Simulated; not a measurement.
## The substitutional impurity Y_Ca in CaO (Fm-3m) at charge 0

Wanted: the geometry of Y_Ca at charge 0 in CaO (Fm-3m), and the states that it brings. We take a cell of 54 host atoms with 1 Ca taken out and 1 Y put in.

Program: an electronic-structure code. Level of theory: plane-wave PAW DFT, r2SCAN; relaxation and single points of a defect supercell. Results are calculated unless marked as measured.

**1. The starting structure**

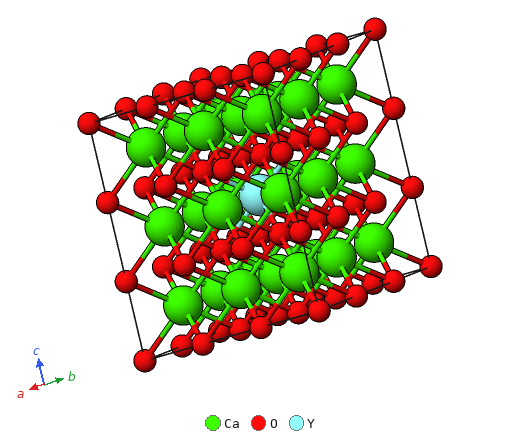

Start, viewed slightly off an axis; calcium green, oxygen red, yttrium teal. Bonds to atoms that aren't drawn are left out. Some periodic images of atoms are drawn too.

The cell holds 54 atoms: 26 Ca, 27 O and 1 Y. Its edges and angles: a = 10.173 Å, b = 10.173 Å, c = 10.173 Å, α = 60.0°, β = 60.0°, γ = 60.0°. It derives from CaO (space group Fm-3m). Nearest the centre at fractional (0.667, 0.667, 0.333): Y51 at 0.00 Å, O28 at 2.40 Å, O44 at 2.40 Å, O32 at 2.40 Å, O34 at 2.40 Å, O46 at 2.40 Å, O50 at 2.40 Å, Ca21 at 3.39 Å.

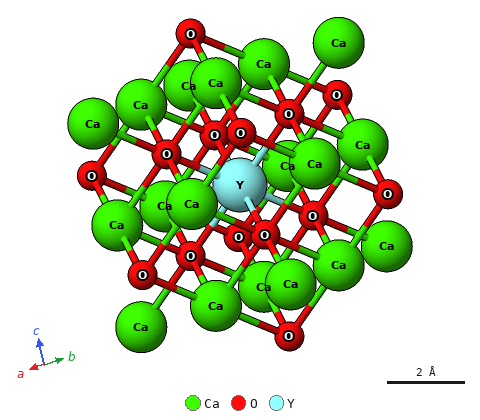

The atoms within 5 Å of the centre.

As a file:

```xyz
54
Lattice="0.0000 7.1931 7.1931 7.1931 0.0000 7.1931 7.1931 7.1931 0.0000" Properties=species:S:1:pos:R:3 pbc="T T T"
Ca    0.0000    0.0000    0.0000
O     2.3977    2.3977    2.3977
Ca    2.3977    2.3977    0.0000
O     4.7954    4.7954    2.3977
Ca    4.7954    4.7954    0.0000
O     7.1931    7.1931    2.3977
Ca    2.3977    0.0000    2.3977
O     4.7954    2.3977    4.7954
Ca    4.7954    2.3977    2.3977
O     7.1931    4.7954    4.7954
Ca    7.1931    4.7954    2.3977
O     9.5908    7.1931    4.7954
Ca    4.7954    0.0000    4.7954
O     7.1931    2.3977    7.1931
Ca    7.1931    2.3977    4.7954
O     9.5908    4.7954    7.1931
Ca    9.5908    4.7954    4.7954
O    11.9885    7.1931    7.1931
Ca    0.0000    2.3977    2.3977
O     2.3977    4.7954    4.7954
Ca    2.3977    4.7954    2.3977
O     4.7954    7.1931    4.7954
Ca    4.7954    7.1931    2.3977
O     7.1931    9.5908    4.7954
Ca    2.3977    2.3977    4.7954
O     4.7954    4.7954    7.1931
Ca    4.7954    4.7954    4.7954
O     7.1931    7.1931    7.1931
Ca    7.1931    7.1931    4.7954
O     9.5908    9.5908    7.1931
Ca    4.7954    2.3977    7.1931
O     7.1931    4.7954    9.5908
Ca    7.1931    4.7954    7.1931
O     9.5908    7.1931    9.5908
Ca    9.5908    7.1931    7.1931
O    11.9885    9.5908    9.5908
Ca    0.0000    4.7954    4.7954
O     2.3977    7.1931    7.1931
Ca    2.3977    7.1931    4.7954
O     4.7954    9.5908    7.1931
Ca    4.7954    9.5908    4.7954
O     7.1931   11.9885    7.1931
Ca    2.3977    4.7954    7.1931
O     4.7954    7.1931    9.5908
Ca    4.7954    7.1931    7.1931
O     7.1931    9.5908    9.5908
Ca    7.1931    9.5908    7.1931
O     9.5908   11.9885    9.5908
Ca    4.7954    4.7954    9.5908
O     7.1931    7.1931   11.9885
Y     7.1931    7.1931    9.5908
O     9.5908    9.5908   11.9885
Ca    9.5908    9.5908    9.5908
O    11.9885   11.9885   11.9885
```

The host's dielectric constants go in as inputs: 3.85 for the electrons alone, 16.67 with the ions, computed on the host (DFPT, PBEsol, on the r2SCAN cell), and a cell off the functional's own equilibrium shifts the ionic part.

The cell's shortest repeat is 10.2 Å.

The total moment is held at 1 μB.

**2. Relaxing the atoms, r2SCAN**

Random displacements of about 0.05 Å break the site symmetry at the start, so that the relaxation can reach a distorted minimum if there is one. Forces are taken at one point at (¼, ¼, ¼). The electron count is odd, so at least one spin is unpaired; this run locks the moment at 1 μB.

File q0_M1.relax/input.yaml:

```yaml
crystal:
  lattice:
    - [0.0, 2.39769239, 2.39769239]
    - [2.39769239, 0.0, 2.39769239]
    - [2.39769239, 2.39769239, 0.0]
  atoms:
    - { symbol: Ca, position: [0.0, 0.0, 0.0] }
    - { symbol: O, position: [0.5, 0.5, 0.5] }
  supercell: [3, 3, 3]
  defects: [{ substitution: { at: 50, symbol: "Y" } }]
basis:
  ecutwfc: 500
  xc_grid: 2
hamiltonian:
  xc: r2scan
  pseudopotentials: { kind: paw, paw: { folder: soft_1 } }
kpoints:
  mp_grid: { grid: [1, 1, 1], shift: [0.25, 0.25, 0.25] }
magnetization:
  spin_polarized: true
  initial_magnetization: 1
  spin_locking: { lock_magnetization: hard }
scf:
  occupations: { method: fixed }
  max_iter: 100
output:
  forces: true
  charged_corrections: { epsilon: 3.85, static_epsilon: 16.67 }
relax:
  f_tol: 0.02
  max_steps: 80
  random_displacement: { amplitude: 0.05, seed: 7269 }
checkpoint:
  write: "../q0_M1.relax.run"
  compress: false
  write_wavefunctions: true
  write_every: 100000
```

Run with:

```sh
$ dft run input.yaml --threads 4 --pin off --max-ram 7536MiB --backend cpu --events-out ev --progress --plain --runs-dir out
```

Numbers of over 12 decimals in the logs are rounded to 6 here.

Output:

```text
[... repeated set-up lines and file paths are left out, and long positions are rounded to six places ...]
Warning: This run holds its total moment fixed (magnetization.spin_locking.lock_magnetization: hard) and mixes its density by anderson or broyden (scf.mixing.algorithm, typed or taken by auto). [...]
Engine: dft, aarch64-unknown-linux-gnu
Pseudopotentials: kind: paw
Pseudopotential: Ca, paw, valence charge 10, recommended cutoff 500 eV (meta_gga), soft_1/Ca.paw
Pseudopotential: O, paw, valence charge 6, recommended cutoff 500 eV (meta_gga), soft_1/O.paw
Pseudopotential: Y, paw, valence charge 11, recommended cutoff 500 eV (meta_gga), soft_1/Y.paw
Functional definition: r2SCAN
  parameter k0 = 0.174
  parameter k1 = 0.065
  parameter a1 = 4.9479
  exchange = r2scan_x(k0 = k0, k1 = k1, a1 = a1)
  correlation = r2scan_c
Crystal: 54 atoms, lattice volume = 744.345 Å³
Basis set: ecut = 500 eV, 18883 PW (Γ), exchange–correlation on 150×150×150 points (8 copies of the dense FFT grid, shifted against one another)
Bands: 271, of which v1, the nominal top of the filled ones, is band 217 counted from 1 (216 counted from 0)
Symmetry: 1 space group operations
k-points: 1
Non-local potential: Ca, projectors of the file, l = 0: 3, l = 1: 2, l = 2: 2
Non-local potential: O, projectors of the file, l = 0: 2, l = 1: 2, l = 2: 1
Non-local potential: Y, projectors of the file, l = 0: 3, l = 1: 2, l = 2: 2, l = 3: 1
PAW form: soft (Blöchl's): semilocal exchange-correlation on the pseudo side does not see the compensation charge
PAW frozen core: Ca, regenerated for the run's functional (the file was generated under x = pbe(κ = 0.804, μ = 0.219515), c = pbe(β = 0.066725))
PAW frozen core: O, regenerated for the run's functional (the file was generated under x = pbe(κ = 0.804, μ = 0.219515), c = pbe(β = 0.066725))
PAW frozen core: Y, regenerated for the run's functional (the file was generated under x = pbe(κ = 0.804, μ = 0.219515), c = pbe(β = 0.066725))
PAW one-centre angular grid: Ca, 302 points (default); XC on 160 Gauss nodes
PAW one-centre angular grid: O, 302 points (default); XC on 160 Gauss nodes
PAW one-centre angular grid: Y, 590 points (default); XC on 160 Gauss nodes
Initial density: superposition of atomic densities (chi_scale 0.1, normalization cell, long waves kept (reshape's long-wave potential 0.05 eV rms))
Starting moments: Σ|m| = 1 μB on 54 of 54 sites
Initial wavefunctions: pseudopotential atomic-orbital guess
Functional: x = r2scan, c = r2scan; τ floored in thin density (d = 2e-4 eV/Å³)
SCF iter   1: F=—  HF=-66680.807737 eV  |F-HF|=—  |Δ(HF+E_count)|=         —  Δρ=4.37e-2 (↑4.37e-2 ↓4.30e-2)  dr2=4.93e1  dr2_τ=2.99e-1  dr2_m=9.71e-3  M=1.000 μB ∫|m|=1.015 μB  β_m=1.20  ethr=3.10e-3  ⟨swp⟩=6.0  Hψ=1690  notcnv=0  defer=108
preconditioner: auto → Resta (q_TF=auto, 2.493 Å⁻¹)  ε∞=3.1  [insulator: Δε(μ)=0.011 eV  Ē_g=18.191 eV  n_scr=180 (ndim 8)  ℏωp=26.5 eV  f_vac=0.000  ε∞_Penn≈3.1]
spin=Collinear: Resta preconditioning applied to the charge; magnetization (m = ρ↑ − ρ↓) channel mixes plain (no charge-response kernel on spin).
SCF iter   2: F=—  HF=-66675.681187 eV  |F-HF|=—  |Δ(HF+E_count)|=    5.13e0  Δρ=1.89e-2 (↑1.89e-2 ↓1.88e-2)  dr2=1.12e1  dr2_τ=2.05e-1  dr2_m=2.48e-3  M=1.000 μB ∫|m|=1.043 μB  β_m=1.20  ethr=3.10e-3  ⟨swp⟩=3.5  Hψ=989  notcnv=0  defer=100  κ⁻¹=1.0e0(r=1)
SCF iter   3: F=—  HF=-66675.368718 eV  |F-HF|=—  |Δ(HF+E_count)|=   3.12e-1  Δρ=1.18e-2 (↑1.17e-2 ↓1.18e-2)  dr2=4.57e0  dr2_τ=4.92e-2  dr2_m=2.10e-3  M=1.000 μB ∫|m|=1.072 μB  β_m=1.20  ethr=2.60e-3  ⟨swp⟩=4.5  Hψ=962  notcnv=0  defer=102  κ⁻¹=4.2e-2(r=2)
SCF iter   4: F=—  HF=-66676.590126 eV  |F-HF|=—  |Δ(HF+E_count)|=    1.22e0  Δρ=4.92e-3 (↑4.92e-3 ↓4.87e-3)  dr2=7.04e-1  dr2_τ=9.38e-3  dr2_m=1.93e-3  M=1.000 μB ∫|m|=1.109 μB  β_m=1.20  ethr=1.06e-3  ⟨swp⟩=4.5  Hψ=896  notcnv=0  defer=105  κ⁻¹=7.2e-3(r=3)
SCF iter   5: F=—  HF=-66676.730340 eV  |F-HF|=—  |Δ(HF+E_count)|=   1.40e-1  Δρ=3.08e-3 (↑2.95e-3 ↓3.08e-3)  dr2=2.12e-1  dr2_τ=3.90e-3  dr2_m=7.15e-4  M=1.000 μB ∫|m|=1.105 μB  β_m=1.20  ethr=1.63e-4  ⟨swp⟩=3.0  Hψ=993  notcnv=0  defer=105  κ⁻¹=2.8e-3(r=4)
SCF iter   6: F=—  HF=-66676.789337 eV  |F-HF|=—  |Δ(HF+E_count)|=   5.90e-2  Δρ=1.19e-3 (↑1.19e-3 ↓1.06e-3)  dr2=3.37e-2  dr2_τ=5.15e-4  dr2_m=4.59e-4  M=1.000 μB ∫|m|=1.109 μB  β_m=1.20  ethr=4.89e-5  ⟨swp⟩=5.0  Hψ=894  notcnv=0  defer=105  κ⁻¹=2.4e-4(r=5)
SCF iter   7: F=—  HF=-66676.791186 eV  |F-HF|=—  |Δ(HF+E_count)|=   1.85e-3  Δρ=7.86e-4 (↑7.86e-4 ↓7.77e-4)  dr2=1.34e-2  dr2_τ=2.53e-4  dr2_m=2.98e-5  M=1.000 μB ∫|m|=1.111 μB  β_m=1.20  ethr=7.78e-6  ⟨swp⟩=5.0  Hψ=891  notcnv=0  defer=105  κ⁻¹=1.4e-4(r=6)
SCF iter   8: F=—  HF=-66676.795429 eV  |F-HF|=—  |Δ(HF+E_count)|=   4.24e-3  Δρ=2.44e-4 (↑2.44e-4 ↓2.29e-4)  dr2=1.62e-3  dr2_τ=3.10e-5  dr2_m=5.95e-5  M=1.000 μB ∫|m|=1.109 μB  β_m=1.20  ethr=3.09e-6  ⟨swp⟩=3.5  Hψ=888  notcnv=0  defer=105  κ⁻¹=2.1e-5(r=7)
SCF iter   9: F=—  HF=-66676.797322 eV  |F-HF|=—  |Δ(HF+E_count)|=   1.89e-3  Δρ=1.67e-4 (↑1.52e-4 ↓1.67e-4)  dr2=5.30e-4  dr2_τ=1.20e-5  dr2_m=3.16e-6  M=1.000 μB ∫|m|=1.108 μB  β_m=1.20  ethr=3.74e-7  ⟨swp⟩=3.0  Hψ=982  notcnv=0  defer=105  κ⁻¹=6.5e-6(r=8)
SCF iter  10: F=—  HF=-66676.797526 eV  |F-HF|=—  |Δ(HF+E_count)|=   2.04e-4  Δρ=7.44e-5 (↑7.44e-5 ↓6.84e-5)  dr2=9.73e-5  dr2_τ=2.78e-6  dr2_m=3.42e-6  M=1.000 μB ∫|m|=1.107 μB  β_m=1.20  ethr=1.22e-7  ⟨swp⟩=2.5  Hψ=845  notcnv=0  defer=105  κ⁻¹=1.1e-5(r=8)
SCF iter  11: F=—  HF=-66676.797561 eV  |F-HF|=—  |Δ(HF+E_count)|=   3.45e-5  Δρ=4.16e-5 (↑4.16e-5 ↓3.64e-5)  dr2=3.52e-5  dr2_τ=4.41e-7  dr2_m=3.37e-7  M=1.000 μB ∫|m|=1.107 μB  β_m=1.20  ethr=2.25e-8  ⟨swp⟩=2.5  Hψ=875  notcnv=0  defer=105  κ⁻¹=2.9e-6(r=8)
SCF iter  12: F=—  HF=-66676.797564 eV  |F-HF|=—  |Δ(HF+E_count)|=   2.76e-6  Δρ=2.65e-5 (↑2.65e-5 ↓2.44e-5)  dr2=1.66e-5  dr2_τ=1.77e-7  dr2_m=1.35e-7  M=1.000 μB ∫|m|=1.107 μB  β_m=1.20  ethr=8.12e-9  ⟨swp⟩=2.5  Hψ=898  notcnv=0  defer=105  κ⁻¹=1.0e-5(r=8)
SCF iter  13: F=—  HF=-66676.797566 eV  |F-HF|=—  |Δ(HF+E_count)|=   2.65e-6  Δρ=9.21e-6 (↑9.21e-6 ↓7.96e-6)  dr2=1.34e-6  dr2_τ=3.19e-8  dr2_m=1.62e-7  M=1.000 μB ∫|m|=1.107 μB  β_m=1.20  ethr=2.31e-9  ⟨swp⟩=4.5  Hψ=1419  notcnv=0  κ⁻¹=3.9e-6(r=8)
SCF iter  14: F=—  HF=-66676.797566 eV  |F-HF|=—  |Δ(HF+E_count)|=   2.95e-7  Δρ=7.88e-6 (↑7.88e-6 ↓4.57e-6)  dr2=7.53e-7  dr2_τ=1.47e-8  dr2_m=8.07e-8  M=1.000 μB ∫|m|=1.107 μB  β_m=1.20  ethr=3.10e-10  ⟨swp⟩=4.0  Hψ=1232  notcnv=0  κ⁻¹=1.4e-5(r=8)
[...]
SCF iter   1: F=—  HF=-66677.598090 eV  |F-HF|=—  |Δ(HF+E_count)|=         —  Δρ=1.97e-4 (↑1.97e-4 ↓1.28e-4)  dr2=8.24e-4  dr2_τ=1.20e-3  dr2_m=3.86e-5  M=1.000 μB ∫|m|=1.124 μB  β_m=1.20  ethr=1.81e-6  ⟨swp⟩=5.0  Hψ=971  notcnv=0  defer=105
SCF iter   2: F=—  HF=-66677.599012 eV  |F-HF|=—  |Δ(HF+E_count)|=   9.22e-4  Δρ=1.59e-4 (↑1.59e-4 ↓9.51e-5)  dr2=6.79e-4  dr2_τ=4.57e-6  dr2_m=1.19e-5  M=1.000 μB ∫|m|=1.124 μB  β_m=1.20  ethr=1.90e-7  ⟨swp⟩=2.0  Hψ=1016  notcnv=0  defer=105  κ⁻¹=1.0e0(r=1)
SCF iter   3: F=—  HF=-66677.599014 eV  |F-HF|=—  |Δ(HF+E_count)|=   2.09e-6  Δρ=1.26e-4 (↑1.26e-4 ↓9.17e-5)  dr2=5.11e-4  dr2_τ=2.09e-6  dr2_m=2.62e-6  M=1.000 μB ∫|m|=1.124 μB  β_m=1.20  ethr=1.57e-7  ⟨swp⟩=2.0  Hψ=808  notcnv=0  defer=94  κ⁻¹=2.4e-2(r=2)
SCF iter   4: F=—  HF=-66677.598935 eV  |F-HF|=—  |Δ(HF+E_count)|=   7.88e-5  Δρ=7.15e-5 (↑3.94e-5 ↓7.15e-5)  dr2=1.05e-4  dr2_τ=1.05e-6  dr2_m=2.61e-6  M=1.000 μB ∫|m|=1.124 μB  β_m=1.20  ethr=1.18e-7  ⟨swp⟩=2.0  Hψ=881  notcnv=0  defer=94  κ⁻¹=7.1e-3(r=3)
SCF iter   5: F=—  HF=-66677.598976 eV  |F-HF|=—  |Δ(HF+E_count)|=   4.14e-5  Δρ=1.70e-5 (↑1.70e-5 ↓1.68e-5)  dr2=7.76e-6  dr2_τ=1.37e-7  dr2_m=1.36e-7  M=1.000 μB ∫|m|=1.124 μB  β_m=1.20  ethr=2.42e-8  ⟨swp⟩=2.0  Hψ=872  notcnv=0  defer=94  κ⁻¹=6.2e-4(r=4)
SCF iter   6: F=—  HF=-66677.600462 eV  |F-HF|=—  |Δ(HF+E_count)|=   1.49e-3  Δρ=9.98e-6 (↑9.86e-6 ↓9.98e-6)  dr2=2.69e-6  dr2_τ=3.73e-8  dr2_m=2.64e-8  M=1.000 μB ∫|m|=1.124 μB  β_m=1.20  ethr=1.79e-9  ⟨swp⟩=2.0  Hψ=881  notcnv=0  defer=94  κ⁻¹=3.0e-4(r=5)
SCF iter   7: F=—  HF=-66677.600463 eV  |F-HF|=—  |Δ(HF+E_count)|=   5.19e-7  Δρ=4.69e-6 (↑4.69e-6 ↓3.93e-6)  dr2=4.46e-7  dr2_τ=7.30e-9  dr2_m=3.46e-8  M=1.000 μB ∫|m|=1.124 μB  β_m=1.20  ethr=6.22e-10  ⟨swp⟩=2.0  Hψ=821  notcnv=0  defer=94  κ⁻¹=2.1e-4(r=6)
SCF iter   8: F=—  HF=-66677.600463 eV  |F-HF|=—  |Δ(HF+E_count)|=   2.65e-7  Δρ=2.25e-6 (↑2.25e-6 ↓2.04e-6)  dr2=1.10e-7  dr2_τ=2.09e-9  dr2_m=5.77e-9  M=1.000 μB ∫|m|=1.124 μB  β_m=1.20  ethr=1.03e-10  ⟨swp⟩=2.0  Hψ=881  notcnv=0  defer=94  κ⁻¹=3.2e-5(r=7)
SCF iter   9: F=—  HF=-66677.600463 eV  |F-HF|=—  |Δ(HF+E_count)|=   4.99e-8  Δρ=1.31e-6 (↑1.31e-6 ↓1.03e-6)  dr2=2.46e-8  dr2_τ=7.04e-10  dr2_m=1.79e-9  M=1.000 μB ∫|m|=1.124 μB  β_m=1.20  ethr=2.31e-11  ⟨swp⟩=3.5  Hψ=1417  notcnv=0  κ⁻¹=9.9e-6(r=8)
SCF iter  10: F=-66677.600463 eV  HF=-66677.600463 eV  |F-HF|=4.51e-10  |Δ(HF+E_count)|=   1.01e-8  Δρ=6.16e-7 (↑6.16e-7 ↓5.95e-7)  dr2=6.32e-9  dr2_τ=1.83e-10  dr2_m=1.83e-10  M=1.000 μB ∫|m|=1.124 μB  ethr=5.69e-12  ⟨swp⟩=3.0  Hψ=1406  notcnv=0
SCF 8 converged in 10 iterations: F = -66677.600463 eV  dr2 = 6.32e-9
relax step   8: F+E_penalty+E_count = -66677.60046286 eV  Δ(F+E_penalty+E_count) = -1.592e-4 eV  max|allowed force component| = 9.231e-3 eV/Å  Δτ_max = 0.0032 Å  (10 SCF iters, accepted)
NSCF: frozen V_eff on 1 k-points
the band table was solved once a step of the walk had ended and its energy, with any forces and stress, was formed, with the checks that follow a solve (2466 applications of the Hamiltonian). They found nothing against the state; [...]
iter 1 solved again at ethr=1.48e-12 eV; its pass at ethr=3.10e-3 eV (dr2=6.40e-9 eV) is discarded
SCF iter   1: F=—  HF=-66677.600463 eV  |F-HF|=—  |Δ(HF+E_count)|=         —  Δρ=6.16e-7 (↑6.16e-7 ↓5.95e-7)  dr2=6.31e-9  dr2_τ=1.83e-10  dr2_m=1.83e-10  M=1.000 μB ∫|m|=1.124 μB  β_m=1.20  ethr=1.48e-12  ⟨swp⟩=2.0  Hψ=1896  notcnv=0
SCF iter   2: F=-66677.600463 eV  HF=-66677.600463 eV  |F-HF|=5.38e-10  |Δ(HF+E_count)|=  7.13e-10  Δρ=4.87e-7 (↑4.87e-7 ↓4.24e-7)  dr2=4.69e-9  dr2_τ=9.04e-11  dr2_m=4.97e-11  M=1.000 μB ∫|m|=1.124 μB  ethr=1.46e-12  ⟨swp⟩=2.0  Hψ=981  notcnv=0
SCF 9 converged in 2 iterations: F = -66677.600463 eV  dr2 = 4.69e-9
NSCF: frozen V_eff on 1 k-points
the band table was solved once a step of the walk had ended and its energy, with any forces and stress, was formed, with the checks that follow a solve (1754 applications of the Hamiltonian). They found nothing against the state; [...]
SCF converged after 2 iterations
Stability not checked: this state was not tested for a lower state beside it, because the mixer in use, unlike msr1, does not test its closes by its own steps (another_mixer; see scf.mixing.algorithm and scf.lower_state_search)
Magnetization: 1.0000 μB (217.0000 up, 216.0000 down)
Absolute magnetization: 1.1261 μB (∫|ρ↑−ρ↓|, with the PAW one-centre terms)
Spin contamination: 0.0005 ħ² per cell (⟨S²⟩ above its minimum at these occupations)
Per-site moments (μB) at R_I (Å): [(0.014599, 0.986942), (-0.000465576, 0.983671), (0.010000, 0.988685), [... 51 left out ...]
Free energy (F): -66677.600463 eV
Harris-Foulkes:  -66677.600463 eV  (|F-HF|=5.38e-10)
Internal energy: -66677.600463 eV  (E = F + TS)
E sigma→0 (E₀):  -66677.600463 eV
Fermi energy:    12.074642 (↑ 12.074642, ↓ 7.453864) eV
--- Per-component energies (eV) ---
  E_band       = -2987.280693
  E_kinetic    = 11589.991980
  E_local      = -23806.220543  (includes V_loc(G=0)·N_el)
  E_nonlocal   = 3750.731371
  E_hartree    = 7903.861145
  E_xc         = -5453.261278
  E_vxc        = -7748.555140  (∫ρ·V_xc dr)
  E_paw        = -29926.729773  (= ΣΔE_a)
  E_vpaw       = -3055.307622  (= ΣTr[D̂ρ^β])
  E_aug_tail   = 0.007184  (compensation charges beyond the density's cutoff)
  E_vtau       = 474.349804  (kinetic-family band-sum trace: ∫τ·v_τ [+ j·A + Jᵃ·Aᵃ] dr)
  E_ewald      = -30729.226882
  E_core_change = -6.753667  (= ΣΔE_core)
  E_smearing   = -0.000000  (= −TS)
  E_closure    = 0.000000  (closes the sum)
  Σ components = -66677.600463   (vs F -66677.600463, Δ=0.00e0)
--- Forces (eV/Å), atoms counted from 1 ---
  atom   1  Ca    -0.00195381    -0.00089571    -0.00226379
  atom   2  O      0.00401055     0.00085533    -0.00353040
  [... 25 atoms left out ...]
  atom  28  O      0.00427647     0.00714461    -0.00765712
  [... 3 atoms left out ...]
  atom  32  O     -0.00106164    -0.00306376     0.00603891
  atom  33  Ca     0.00203979     0.00385605     0.00551107
  atom  34  O     -0.00417789     0.00107949    -0.00559098
  atom  35  Ca     0.00242537    -0.00810032    -0.00471543
  [... 8 atoms left out ...]
  atom  44  O      0.00490641    -0.00218201     0.00104394
  atom  45  Ca     0.00377849    -0.00315430     0.00073785
  atom  46  O      0.00062652     0.00153418    -0.00449861
  [... 3 atoms left out ...]
  atom  50  O     -0.00094432    -0.00518315     0.00600642
  atom  51  Y     -0.00428839    -0.00015801    -0.00182656
  [... 3 atoms left out ...]
  max |Σ_I F_I| component: 3.07e-2 eV/Å
--- Band table (eV) ---
  k-point 0 ↑: bands = ["-33.3198", "-31.4401", "-31.4147", "-31.3902", [... 263 left out ...] "15.9439", "15.9663", "16.0151", "16.0178"]
  k-point 0 ↓: bands = ["-33.2635", "-31.4194", "-31.3940", "-31.3696", [... 263 left out ...] "15.9928", "15.9948", "16.0490", "16.0546"]
--- Relaxed structure (8 steps of the walk, 6 accepted, 0 SCFs on fresh bases) ---
  F+E_penalty+E_count = -66677.60046286 eV   max|allowed force component| = 9.231e-3 eV/Å
  atoms:
    - { symbol: Ca, position: [-6.417178736000572e-6, 0.000377, 0.000471] }
    - { symbol: O, position: [0.166535, 0.166874, 0.166125] }
    [... 25 atoms left out ...]
    - { symbol: O, position: [0.505192, 0.505660, 0.493542] }
    [... 3 atoms left out ...]
    - { symbol: O, position: [0.503716, 0.828209, 0.172968] }
    - { symbol: Ca, position: [0.330572, 0.666635, 0.333742] }
    - { symbol: O, position: [0.504595, 0.829355, 0.494447] }
    - { symbol: Ca, position: [0.331863, 0.666031, 0.669182] }
    [... 8 atoms left out ...]
    - { symbol: O, position: [0.828050, 0.504036, 0.172779] }
    - { symbol: Ca, position: [0.666372, 0.330954, 0.333756] }
    - { symbol: O, position: [0.828854, 0.505120, 0.494346] }
    [... 3 atoms left out ...]
    - { symbol: O, position: [0.827431, 0.827713, 0.173651] }
    - { symbol: Y, position: [0.666297, 0.666705, 0.333628] }
    [... 3 atoms left out ...]
```

The job ended after 6.4 min (4 threads of Arm Neoverse V1, shared host; peak memory 3.2 GiB; 25 min of CPU time).

(Continued in part 2 of 2.)

[Logs are printed without paths, hosts, clocks, repeated set-up lines and the standing remarks that a program may print on its own settings, such as how far it seeks lower states.]

[Hosts, paths, dates, database ids (printed as entryN), source tags and the programs' standing remarks are cut or masked in the printed files.]

[A defect's name tells the site on which it was built; relaxed atoms can leave that site.]

[For some hosts the program warned that the k-mesh of the response run may be too coarse for force constants and the static dielectric constant; such warnings are not shown here.]
